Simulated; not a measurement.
# Cost against accuracy in the optics of H3C2, part 2 of 2

Aim: to see which settings the spectrum of H3C2 depends on, and what each costs. The cell comes from an older database entry, whose edges can differ from later determinations, mostly by under a per cent.

DFT, PBE, plane-wave PAW, default files, scalar-relativistic, independent-particle optical response without local fields.

So far. Step 5 (Scissors of 1.2 eV): ε∞ goes from 2.79 to 2.59, the least direct gap goes from 5.28 to 6.48 eV, the onset goes from 5.53 to 6.72 eV and the main peak goes from 6.38 to 7.58 eV, at about the same cost.

### Step 6. Scissors of 1.6 eV (continued)

The runs together, line E ∥ x. Table of Im ε, E ∥ x by photon energy; read off at these points:

```csv
photon energy (eV),base run,scissors of 1.6 eV
5.00,0,0
5.50,0.0582,0
6.00,3.65,0
6.40,16.1,0
6.50,13.4,0
7.00,5.96,0.00827
7.50,1.98,2.32
8.00,1.07,16.1
8.50,0.705,8.53
9.00,0.428,2.15
9.50,0.463,1.20
10.00,1.16,0.732
10.50,2.02,0.449
11.00,1.61,0.463
11.50,1.76,0.858
12.00,2.09,2.00
12.50,1.55,1.65
13.00,1.49,1.67
13.50,2.65,2.42
13.80,3.21,1.59
14.00,2.70,1.53
```

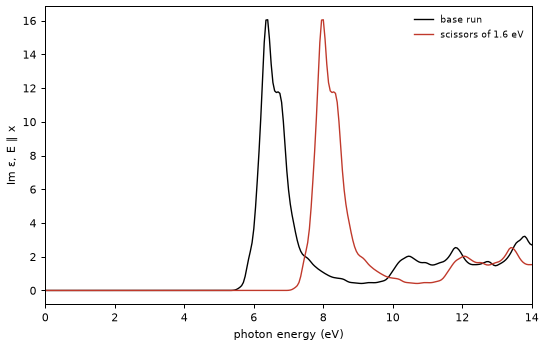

Im ε, E ∥ x, plotted against photon energy.

ε∞ goes from 2.79 to 2.54, the least direct gap goes from 5.28 to 6.88 eV, the onset goes from 5.53 to 7.11 eV and the main peak goes from 6.38 to 7.98 eV, at about the same cost.

### Step 7. Scissors of 2 eV

File input.yaml:

```yaml
crystal:
  lattice:
    - [3.579445, -3.227645, 0.0]
    - [3.579445, 3.227645, 0.0]
    - [-0.7818911305, 0.0, 4.0025240002]
  atoms:
    - { symbol: C, position: [0.7268, 0.7268, 0.719] }
    - { symbol: C, position: [0.2732, 0.2732, 0.281] }
    - { symbol: C, position: [0.9213, 0.9213, 0.9161] }
    - { symbol: C, position: [0.0787, 0.0787, 0.0839] }
    - { symbol: H, position: [0.4854, 0.217, 0.2281] }
    - { symbol: H, position: [0.783, 0.5146, 0.7719] }
    - { symbol: H, position: [0.5146, 0.783, 0.7719] }
    - { symbol: H, position: [0.217, 0.4854, 0.2281] }
    - { symbol: H, position: [0.73, 0.73, 0.4525] }
    - { symbol: H, position: [0.27, 0.27, 0.5475] }
kpoints:
  mp_grid: { grid: [5, 5, 6] }
scf:
  occupations: { method: fixed }
hamiltonian:
  xc: pbe
  pseudopotentials: { kind: paw }
output:
  optics:
    e_range: [0, 14]
    de: 0.05
    sigma: 0.1
    scissors: 2.0
    nscf_kmesh: { grid: [6, 6, 6] }
    bands: { spectra_wanted_up_to: 14 }
```

On the command line:

```
> dft run input.yaml --threads 4 --pin off --max-ram 8192MiB --backend cpu --events-out ev --progress --plain --runs-dir out
```

Numbers of over 12 decimals in the logs are rounded to 6 here.

Output:

```text
[...]
Crystal: 10 atoms, lattice volume = 92.484 Å³
Basis set: ecut = 420 eV, 1795 PW (Γ)
Bands: 21, of which v1, the nominal top of the filled ones, is band 11 counted from 1 (10 counted from 0)
[...]
k-points: 48 of 150
[...]
SCF 1 converged in 9 iterations: F = -1098.429693 eV  dr2 = 1.79e-12
[...]
SCF converged after 9 iterations
Free energy (F): -1098.429693 eV
[...]
Fermi energy:    -0.630467 eV
[...]
(head of the table of spectra)
# eps_inf(xx yy zz) = 2.844826 2.152545 2.454538
# eps_inf_bands = all
# eps_inf_summed_bands(xx yy zz) = 2.785943 2.070535 2.382685
# eps_inf_completed(xx yy zz) = 2.844826 2.152545 2.454538
# k_sum = mesh_cells
# eps2_relative_error = 0.0017
# eps_inf_relative_error = 0.0044
# f_sum_n_eff(xx yy zz) = 16.040741 14.384306 15.113039 of n_electrons = 22.000000
# f_sum_n_eff_momentum_only(xx yy zz) = 17.460153 16.005763 16.659896
# n_bands = 32
# n_bands_set_by = photon_energy
# valid_up_to_ev = 20.396574
# evaluated_top_ev = 37.100000
# all_electron_strengths = true
# band_completion = completed
# lanczos_steps = 8
# wanted_up_to_ev = 14.000000
# change_inside_cells = 0.0011 (estimated)
```

Wall time 41 s (4 threads of AMD EPYC (Zen 3), shared host); peak memory 0.95 GiB; 2.6 min of CPU time.

This step gave:

| Quantity | Value |
| --- | --- |
| electronic dielectric constant ε∞, mean over x, y and z (by symmetry where fewer were run) | 2.484 |
| absorption onset, first axis (α over 10⁴ cm⁻¹, or the direct gap if that lies higher) | 7.511 eV |
| main peak of Im epsilon, first axis | 8.376 eV |
| centre of weight of the strongest loss peak in the window | 10.50 eV |
| least direct gap on the mesh | 7.283 eV |
| spectra valid up to | 20.40 eV |

The Im ε, E ∥ x has structure finer than the step of the table below, so its rows give means over 1 eV, whole bins alone (the curve runs from 0 to 14 eV). Peaks (eV: height): base run 6.4: 16.1, 13.8: 3.21; scissors of 2 eV 8.4: 16.1.

The runs together, line E ∥ x. Table of Im ε, E ∥ x by photon energy; means over each step:

```csv
photon energy (eV),base run,scissors of 2 eV
4,0,0
5,0.00323,0
6,6.24,0
7,6.95,0.00323
8,1.16,6.24
9,0.488,6.95
10,1.20,1.16
11,1.68,0.488
12,1.94,1.20
13,1.76,1.68
```

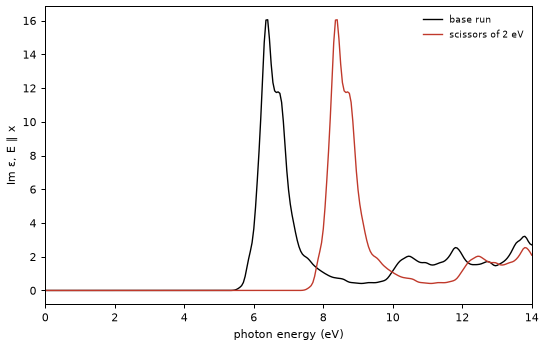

Im ε, E ∥ x against photon energy.

ε∞ goes from 2.79 to 2.48, the least direct gap goes from 5.28 to 7.28 eV, the onset goes from 5.53 to 7.51 eV and the main peak goes from 6.38 to 8.38 eV, at about the same cost.

### Step 8. Runs side by side

Times are for 4 threads of AMD EPYC (Zen 3), shared host. Results by setting:

```csv
no.,run,least direct gap on the mesh (eV),"absorption onset, first axis (α over 10⁴ cm⁻¹, or the direct gap if that lies higher) (eV)","electronic dielectric constant ε∞, mean over x, y and z (by symmetry where fewer were run)","main peak of Im epsilon, first axis (eV)",time,memory (GiB)
1,spectrum,5.283,5.534,2.789,6.376,48 s,0.95
2,scissors of 0.4 eV,5.683,5.928,2.717,6.776,43 s,0.94
3,scissors of 0.8 eV,6.083,6.323,2.651,7.176,42 s,0.95
4,scissors of 1.2 eV,6.483,6.718,2.591,7.576,41 s,0.94
5,scissors of 1.6 eV,6.883,7.114,2.535,7.976,40 s,0.94
6,scissors of 2 eV,7.283,7.511,2.484,8.376,41 s,0.95
```

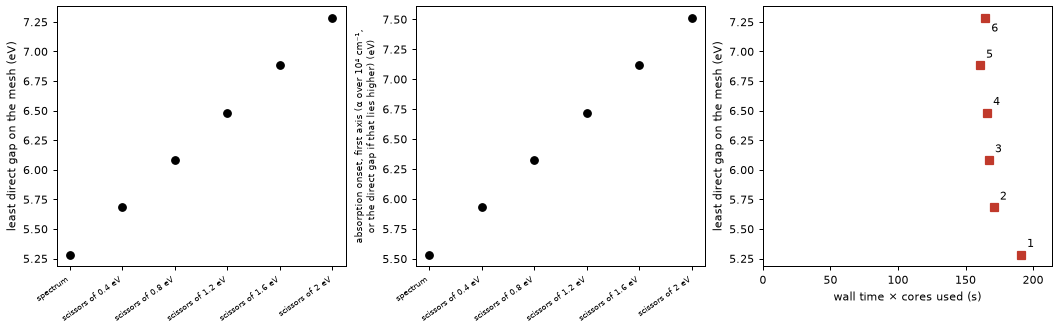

The series as plots; the last panel sets the first result against cost, with the runs numbered as in the table.

### Step 9. What came out

```yaml
electronic_dielectric_constant_eps_infinity_mean_over_x_y_and_z_by_symmetry_where_fewer_were_run_independent_particles: 2.79
absorption_onset_first_axis_alpha_over_1e4_cm_minus1_or_the_direct_gap_if_that_lies_higher: 5.53 eV
main_peak_of_im_epsilon_first_axis: 6.38 eV
centre_of_weight_of_the_strongest_loss_peak_in_the_window_first_axis: 8.44 eV
```

**Reading.** ε∞ moves most in “scissors of 2 eV” (-11 %), “scissors of 1.6 eV” (-9 %) and “scissors of 1.2 eV” (-7 %). The absorption coefficient passes 10⁴ cm⁻¹ at 5.53 eV, in the ultraviolet, so the visible is passed. Across the runs of step 8 the least direct gap on the mesh runs from 5.28 eV (spectrum) to 7.28 eV (scissors of 2 eV). Excitons and phonon-assisted transitions are missing, and so are local fields; PBE gaps are as a rule too small, which pulls the onset down and ε∞ up. In the base run ε includes the program's bounded estimate of what the bands above those summed add.

[Logs are printed without paths, hosts, clocks, repeated set-up lines and the standing remarks that a program may print on its own settings, such as how far it seeks lower states.]

[Hosts, paths, dates, database ids (printed as entryN), source tags and the programs' standing remarks are cut or masked in the printed files.]
